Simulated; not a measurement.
# Angle-resolved view of monolayer T-CdCl2, part 2 of 3

Aim: the bands that angle-resolved photoemission would see on monolayer T-CdCl2, and the vacuum level.

DFT, PBEsol, plane-wave PAW, default files, scalar-relativistic (the session's first sound run).

So far, gap on the k-mesh (eV): step 2 (relaxing the atoms) 4.02.

### 3. Bands by layer

The main run: bands along the zone's path, the projected DOS and the planar potential.

Contents of input.yaml:

```yaml
crystal:
  lattice:
    - [3.7810932086, 0.0, 0.0]
    - [-1.8905466043, 3.2745227728, 0.0]
    - [0.0, 0.0, 17.91]
  atoms:
    - { symbol: Cl, position: [0.3333333333, 0.6666666667, 0.5806831616] }
    - { symbol: Cd, position: [0.6666666667, 0.3333333333, 0.5] }
    - { symbol: Cl, position: [0.0, 0.0, 0.4193168384] }
kpoints:
  mp_grid: { grid: [12, 12, 1] }
scf:
  occupations: { method: fermi_dirac, width: 0.02 }
  n_extra_bands: 8
hamiltonian:
  xc: pbesol
  pseudopotentials: { kind: paw }
output:
  forces: true
  write_potential: true
  volumetric_format: []
  efg: { contact_densities: true }
  dos:
    projected: true
    de: 0.05
    e_range: [-30, 12]
    method: { smearing: { sigma: 0.12, scheme: gaussian } }
  eigenstates:
    kpoints:
      - [0.33333333, 0.33333333, 0.0]
      - [0.31666667, 0.31666667, 0.0]
      - [0.3, 0.3, 0.0]
      - [0.28333333, 0.28333333, 0.0]
      - [0.26666667, 0.26666667, 0.0]
      - [0.25, 0.25, 0.0]
      # [... 40 more points ...]
      - [0.36666667, 0.26666667, 0.0]
      - [0.35, 0.3, 0.0]
    e_range: [-8.0, 6.0]
    unfold:
      supercell_matrix: [[1, 0, 0], [0, 1, 0], [0, 0, 1]]
      layers:
        axis: 3
        edges: [0.195422, 0.43907, 0.45938, 0.54062, 0.56093, 0.804578]
```

Run with:

```sh
dft run input.yaml --threads 2 --pin off --max-ram 4096MiB --backend cpu --events-out ev --progress --plain --runs-dir out
```

Numbers of over 12 decimals in the logs are rounded to 6 here.

The log of the run:

```text
[...]
Cd: output.efg is read without spin–orbit coupling, which moves field gradients at and beside such atoms by some per cent and up to a factor of two; PAW files take it under magnetization.noncollinear and magnetization.spin_orbit
[...]
Crystal: 3 atoms, lattice volume = 221.749 Å³
Basis set: ecut = 420 eV, 4379 PW (Γ), exchange–correlation on 54×54×240 points (8 copies of the dense FFT grid, shifted against one another)
Bands: 25, of which v1, the nominal top of the filled ones, is band 17 counted from 1 (16 counted from 0)
Symmetry: 12 space group operations
[...]
k-points: 19 of 144
[...]
SCF iter   1: F=—  HF=-10308.938557 eV  |F-HF|=—  |Δ(HF+E_count)|=         —  Δρ=2.97e-3  dr2=2.48e-2  ethr=1.77e-3  ⟨swp⟩=9.4  Hψ=2885  notcnv=0  defer=1
[...]
SCF iter   7: F=-10308.930280 eV  HF=-10308.930280 eV  |F-HF|=5.91e-10  |Δ(HF+E_count)|=   2.08e-8  Δρ=1.04e-6  dr2=2.44e-9  ethr=2.94e-10  ⟨swp⟩=11.7  Hψ=3122  notcnv=0
SCF 1 converged in 7 iterations: F = -10308.930280 eV  dr2 = 2.44e-9
[...]
NSCF: frozen V_eff on 48 k-points
SCF converged after 7 iterations
Free energy (F): -10308.930280 eV
[...]
Internal energy: -10308.930280 eV  (E = F + TS)
E sigma→0 (E₀):  -10308.930280 eV
Fermi energy:    -1.931713 eV
[...]
--- Forces (eV/Å), atoms counted from 1 ---
  atom   1  Cl    -0.00000000    -0.00000000     0.01957394
  atom   2  Cd     0.00000000     0.00000000     0.00000000
  atom   3  Cl    -0.00000000     0.00000000    -0.01957394
  max |Σ_I F_I| component: 3.70e-17 eV/Å
--- PAW observables at the nuclei: V_zz in 10²¹ V/m², potentials from the cell's mean, atoms counted from 1 ---
  atom   1  Cl V_zz =    -2.749677   η = 0.0000   by run symmetry: allowed
            electrostatic potential = -1766.629427 V   contact ρ = 24019.215575 e/Å³
  atom   2  Cd V_zz =    +1.479101   η = 0.0000   by run symmetry: allowed
            electrostatic potential = -7693.820115 V   contact ρ = 1034340.932237 e/Å³
  atom   3  Cl V_zz =    -2.749677   η = 0.0000   by run symmetry: allowed
            electrostatic potential = -1766.629427 V   contact ρ = 24019.215575 e/Å³
--- Band table (eV; the first three rows and the last of 19) ---
  k-point 0: bands = [... 13 lower, -4.5865, -4.5865, -3.9603, -3.9603, 0.0611, 2.1578, 3.6964, 3.7660, ... 4 higher]
  k-point 1: bands = [... 13 lower, -4.7197, -4.6403, -4.1335, -3.9750, 0.2651, 2.4179, 3.7522, 3.8490, ... 4 higher]
  k-point 2: bands = [... 13 lower, -4.7950, -4.6819, -4.4908, -4.0043, 0.7173, 2.9812, 3.8440, 4.0945, ... 4 higher]
  k-point 18: bands = [... 13 lower, -6.1419, -5.8635, -4.3266, -4.3266, 1.4737, 4.4478, 4.4478, 5.8435, ... 4 higher]
```

Wall time 6.7 s (2 threads of AMD EPYC 7R43, shared host); peak memory 0.59 GiB.

Numbers from this step:

| Item | Value |
| --- | --- |
| free energy | -10308.9303 eV |
| Fermi energy | -1.932 eV |
| zero of energy | valence-band maximum |
| share of occupied states in no projected shell | 0.0074 of the occupied states in the window |

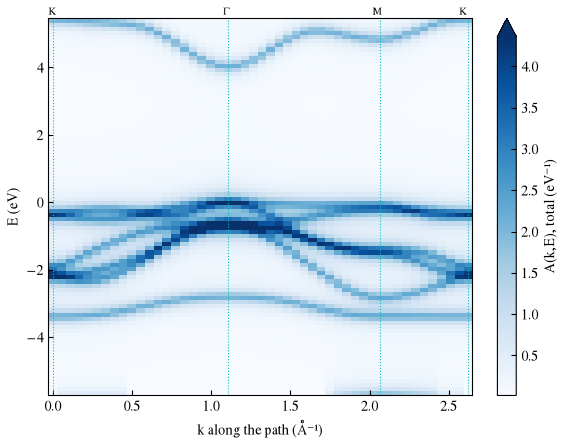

A(k,E), total over k along the path and E. Zero: valence-band maximum.

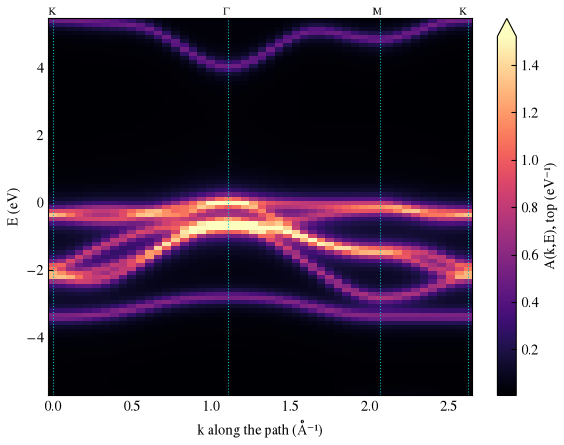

A(k,E), top over k along the path and E. Zero: valence-band maximum.

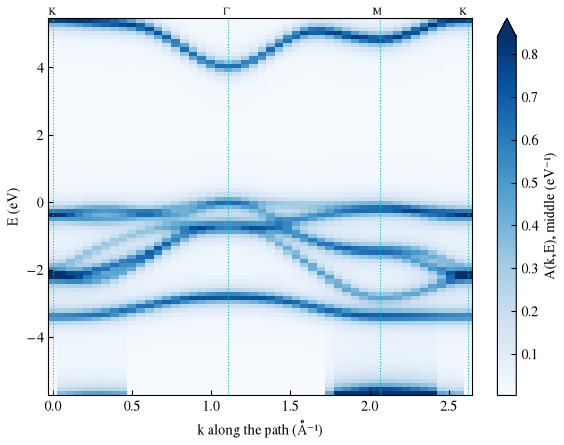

A(k,E), middle over k along the path and E. Zero: valence-band maximum.

Peaks of A(k,E) at the labelled points: for each region the eleven nearest the zero at most, each over 6 % of that point's highest, and the highest may be left out; weight and spread sum the levels within three half widths or 0.3 eV, so near peaks share levels. Peaks of the spectral function:

```csv
point,weight on,E (eV),A (1/eV),weight near the peak,rms spread of levels (eV)
K,total,-3.39,2.216,1,0
K,total,-2.17,4.792,3,0.131
K,total,-0.37,4.295,2,0
K,total,5.43,2.125,1,0
K,top,-3.39,0.599,0.268,0
K,top,-2.17,1.443,0.964,0.136
K,top,-1.93,1.125,0.964,0.136
K,top,-0.37,1.346,0.627,0
K,top,5.43,0.511,0.24,0
K,middle,-3.39,0.599,0.273,0
K,middle,-2.17,1.148,0.588,0.089
K,middle,-0.37,0.873,0.407,0
K,middle,5.43,0.824,0.388,0
Γ,total,-2.81,2.167,1,0
Γ,total,-0.65,5.39,3,0.084
Γ,total,-0.01,4.543,2,0
Γ,total,4.03,2.149,1,0
Γ,top,-2.81,0.544,0.249,0
Γ,top,-0.63,1.964,1.058,0.081
Γ,top,-0.01,1.64,0.723,0
Γ,top,4.03,0.497,0.23,0
Γ,middle,-2.81,0.748,0.35,0
Γ,middle,-0.77,0.572,0.338,0.089
Γ,middle,-0.01,0.645,0.289,0
Γ,middle,4.03,0.641,0.301,0
M,total,-3.37,2.318,1,0
M,total,-2.83,2.343,1,0
M,total,-1.47,3.979,2,0.046
M,total,-0.17,3.578,2,0.069
M,total,4.83,2.141,1,0
M,top,-3.37,0.602,0.256,0
M,top,-2.83,0.743,0.323,0
M,top,-1.47,1.308,0.659,0.046
M,top,-0.13,1.174,0.651,0.068
M,top,4.83,0.507,0.237,0
M,middle,-3.37,0.73,0.322,0
M,middle,-2.83,0.46,0.185,0
M,middle,-1.45,0.681,0.336,0.045
M,middle,-0.21,0.699,0.374,0.065
M,middle,4.83,0.8,0.375,0
```

The DOS has structure finer than the step of the table below, so its rows give means over 2 eV, whole bins alone (the curve runs from -15.5 to 9.40 eV). Peaks (eV: height): total -13.1: 11.8, -6.0: 19.1, -1.4: 5.37, -0.2: 8.90; Cl 3p -3.3: 3.03, -1.4: 5.15, -0.2: 8.26; Cd 4d -6.0: 18.3; Cl 3s -13.1: 11.3; Cd 5s -13.5: 0.268, -3.3: 1.26, 5.2: 1.96.

* holds the states left over by the projection beside any projected weight of its own. DOS against E, zero at the valence-band maximum; means over each step; values in states/eV/cell:

```csv
E (eV),total,Cl 3p,Cd 4d,Cl 3s,Cd 5s,Cd 5p*
-14,1.83,0.00888,0.0352,1.71,0.0736,5.1e-4
-12,0.169,5.1e-4,0.00461,0.163,4.2e-4,4.3e-5
-10,0,0,0,0,0,0
-8,0,0,0,0,0,0
-6,5.00,0.226,4.72,0.0385,0.00851,0.00619
-4,0.814,0.533,0.0358,0.0259,0.215,0.00497
-2,2.69,2.50,0.0603,0.0195,0.0412,0.0729
0,2.49,2.34,0.138,0.00131,8.3e-4,0.0155
2,0,0,0,0,0,0
4,0.353,0.0987,2.4e-4,0.0206,0.212,0.0208
6,0.862,0.196,3.0e-4,0.0161,0.392,0.257
8,2.35,0.0351,3.3e-4,0.00212,0.0127,2.30
```

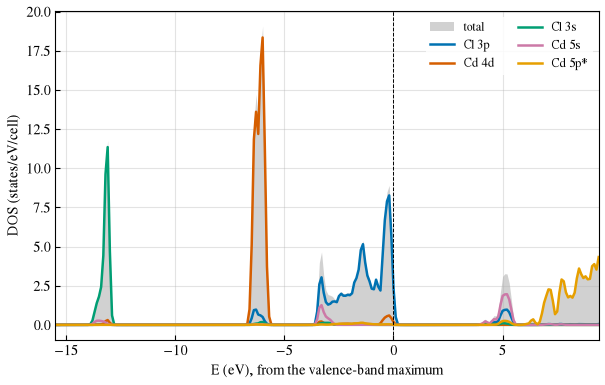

DOS, plotted against E.

Sums over each group's atoms; a table of it gives point samples, which can step over narrow peaks. DOS of the group against E, zero at the valence-band maximum; values in states/eV:

```csv
E (eV),layer 2: Cd 4d,layer 1: Cl 3p,layer 3: Cl 3p,layer 2: Cd 5s,layer 1: Cl 3s,layer 3: Cl 3s
-5.0,0,0,0,0,0,0
-2.5,0.0472,0.897,0.897,0.00623,0.00469,0.00469
0.0,0.238,1.56,1.56,3.3e-4,3.7e-4,3.7e-4
2.5,0,0,0,0,0,0
5.0,0.00162,0.400,0.400,1.65,0.0461,0.0461
7.5,1.8e-4,0.0160,0.0160,0.0160,0.00118,0.00118
```

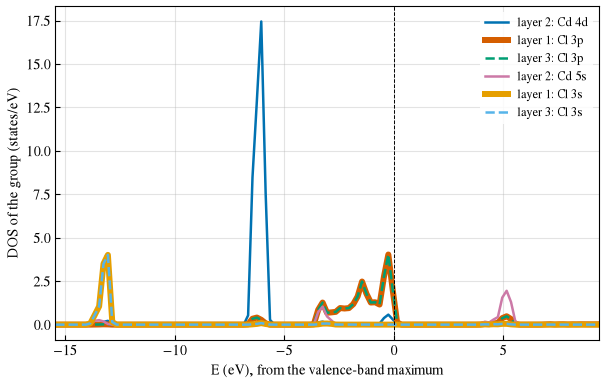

DOS of the group, plotted against E.

This run's widths, added to any smearing of the DOS itself: Gaussian 0.45 eV, Lorentzian 0.05 eV plus 0.03 an eV of depth. Table of intensity by binding energy, zero at the valence-band maximum; values in % of the maximum within 13 eV:

```csv
binding energy (eV),100 eV,1486.7 eV,8047.8 eV
-1,0.712,0.159,0.196
0,51.2,7.17,5.95
1,43.1,4.80,4.08
2,33.1,4.05,3.86
3,26.7,4.81,15.1
4,2.73,1.15,1.99
5,3.67,3.37,3.56
6,92.2,92.8,93.0
7,8.30,7.99,8.13
8,1.36,1.19,1.45
9,0.757,0.560,0.958
10,0.723,0.425,1.11
11,1.13,0.535,1.99
12,3.54,1.47,6.70
13,48.5,19.4,93.3
14,9.86,3.96,19.5
15,1.54,0.637,2.95
```

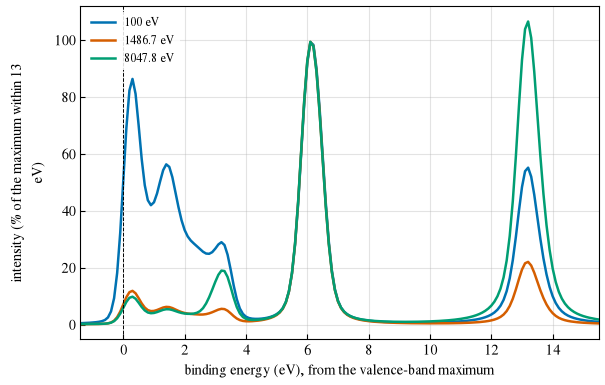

Intensity against binding energy.

Maxima picked by a test of local sharpness, so broad peaks and shoulders can be missing; peaks within 0.45 eV of a curve's cut are left out. Valence peaks, by row:

```csv
photon energy (eV),binding energy (eV),height (% of the maximum within 13 eV),main shell,its share (%)
100,13.17,55.41,Cl 3s,97.81
100,6.121,100,Cd 4d,91.7
100,3.221,28.97,Cl 3p,85.83
100,1.421,56.46,Cl 3p,98.34
100,0.2714,86.57,Cl 3p,95.65
1487,13.17,22.13,Cl 3s,95.39
1487,6.121,100,Cd 4d,98.74
1487,3.221,5.549,Cl 3p,42.69
1487,1.421,6.229,Cl 3p,84.93
1487,0.2714,11.9,Cl 3p,66.28
8048,13.17,107,Cl 3s,97.32
8048,6.121,100,Cd 4d,96.23
8048,3.221,19.15,Cd 5s,68.62
8048,1.421,5.408,Cl 3p,70.48
8048,0.2714,9.835,Cl 3p,57.8
```

From the valence-band maximum. Planar mean, electrostatic potential against z:

```csv
z (Å),"planar mean, electrostatic potential (eV)"
0,7.88
1,7.88
2,7.88
3,7.88
4,7.88
5,7.87
6,7.66
7,1.58
8,-1.96
9,-3.23
10,-2.30
11,2.84
12,7.71
13,7.88
14,7.88
15,7.88
16,7.88
17,7.88
```

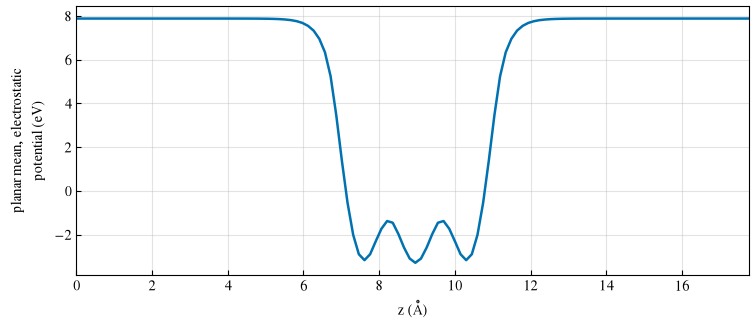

Planar mean, electrostatic potential, plotted against z.

The intensity has structure finer than the step of the table below, so its rows give means over 1 eV, whole bins alone (the curve runs from -15.5 to 1.40 eV). Peaks (eV: height): Cl K-beta -0.4: 99.5; Cl K-beta, E along x -0.3: 88.1; Cl K-beta, E along y -0.3: 88.1; Cl K-beta, E along z -0.4: 124; Cl L2,3 -13.2: 99.2.

Shapes are the site's partial DOS without matrix elements, which overweights lines from ligand s bands. Table of intensity by emission energy less the core level's binding energy, zero at the valence-band maximum; means over each step; values in % of the unpolarised maximum:

```csv
emission energy less the core level's binding energy (eV),Cl K-beta,"Cl K-beta, E along x","Cl K-beta, E along y","Cl K-beta, E along z","Cl L2,3"
-14,0.374,0.288,0.288,0.547,22.0
-13,0.510,0.367,0.367,0.796,66.9
-12,0.409,0.378,0.378,0.470,7.42
-11,0.463,0.462,0.462,0.465,1.83
-10,0.595,0.607,0.607,0.573,0.841
-9,0.838,0.867,0.867,0.781,0.491
-8,1.41,1.49,1.49,1.25,0.342
-7,4.27,4.73,4.73,3.34,0.470
-6,8.06,8.43,8.43,7.30,1.88
-5,4.96,5.15,5.15,4.58,0.275
-4,13.6,14.9,14.9,11.1,0.352
-3,39.9,41.0,41.0,37.8,2.01
-2,62.7,66.5,66.5,55.2,0.339
-1,83.9,81.1,81.1,89.4,0.209
0,68.5,63.1,63.1,79.2,0.0965
```

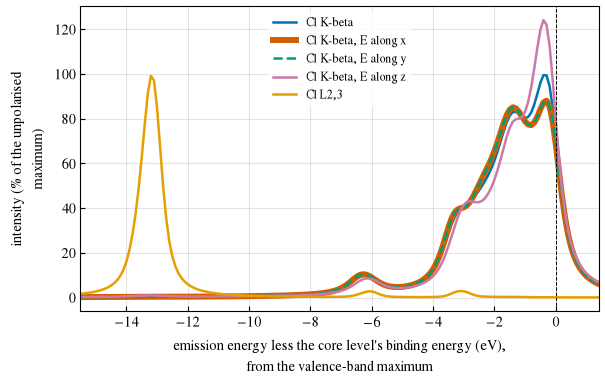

Intensity, plotted against emission energy less the core level's binding energy.

Table of broadened DOS, unweighted empty DOS by E, zero at the valence-band maximum; read off at these points:

```csv
E (eV),"broadened DOS, unweighted empty DOS (states/eV/cell)"
3.00,0
3.50,0.00329
4.00,0.124
4.50,0.510
5.00,2.25
5.15,2.46
5.50,1.09
6.00,0.0796
6.50,0.293
7.00,1.52
7.50,1.76
8.00,2.16
8.50,2.92
```

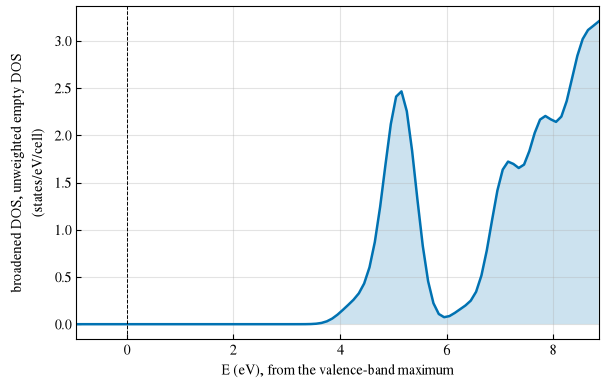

Broadened DOS, unweighted empty DOS, plotted against E.

The spectra weight each projected shell by its atomic cross section (Dirac–Hartree–Slater) and angular factor, for linear light with the analyser at 0° from the polarisation. Broadening, on top of any smearing of the DOS itself: a Gaussian of 0.45 eV and a Lorentzian of 0.05 eV plus 0.03 times the binding energy (full widths), Fermi edge at 300 K. Each atom is damped by exp[−depth/(λ cos θ)], θ = 60° from the normal, λ from the universal curve. Curves are cut 10 eV under the photon energy, above any shell that the free atom's threshold puts out of reach, or at the lower edge of the window: 15.5 eV at 100 eV, 15.5 eV at 1486.7 eV and 15.5 eV at 8047.8 eV. A star in tables and legends marks shells that hold the states left over by the projection (0.7 % of the filled ones), a stand-in for orbitals that the files don't project on. Dipole terms alone, which is rough above 3 keV; no background, satellites or final-state effects.

Share of each shell in the spectrum's area (%), by photon energy:

```csv
shell,100 eV,1486.7 eV,8047.8 eV
Cl 3s,19.8,17.6,49.9
Cl 3p,51.3,11.2,4.6
Cd 5s,0.4,0.9,5.9
Cd 4d,28.5,70.3,39.3
```

Regions along c: top from 10.0 to 14.4 Å, middle from 8.2 to 9.7 Å.

States with weight above 0.08 nearest the zero at K of the zone, within the window kept, -6.0 to 5.4 eV (levels that the program groups as degenerate share a row):

```csv
E (eV),"weight, total","weight, top","weight, middle"
-3.39,1.00,0.27,0.27
-2.18,2.00,0.58,0.52
-1.90,1.00,0.38,0.07
-0.37,2.00,0.63,0.41
5.43,1.00,0.24,0.39
```

States with weight above 0.08 nearest the zero at Γ of the zone, within the window kept, -6.0 to 5.4 eV (levels that the program groups as degenerate share a row):

```csv
E (eV),"weight, total","weight, top","weight, middle"
-2.81,1.00,0.25,0.35
-0.81,1.00,0.30,0.19
-0.63,2.00,0.76,0.15
0.00,2.00,0.72,0.29
4.02,1.00,0.23,0.30
```

States with weight above 0.08 nearest the zero at M of the zone, within the window kept, -6.0 to 5.4 eV (levels that the program groups as degenerate share a row):

```csv
E (eV),"weight, total","weight, top","weight, middle"
-5.88,1.00,0.00,0.97
-5.83,1.00,0.03,0.86
-3.38,1.00,0.26,0.32
-2.83,1.00,0.32,0.18
-1.51,1.00,0.34,0.13
-1.42,1.00,0.32,0.20
-0.23,1.00,0.28,0.25
-0.09,1.00,0.37,0.13
4.83,1.00,0.24,0.38
```

The largest force component on a free atom is 0.020 eV/Å, so the atoms are at rest for these settings too.

(Part 2 of 3 ends here.)

[Logs are printed without paths, hosts, clocks, repeated set-up lines and the standing remarks that a program may print on its own settings, such as how far it seeks lower states.]

[Hosts, paths, dates, database ids (printed as entryN), source tags and the programs' standing remarks are cut or masked in the printed files.]

[Maps of the electrostatic potential energy from the program leave out the sawtooth potential of an applied field or a dipole correction, so their vacuum need not be flat; work functions include it.]
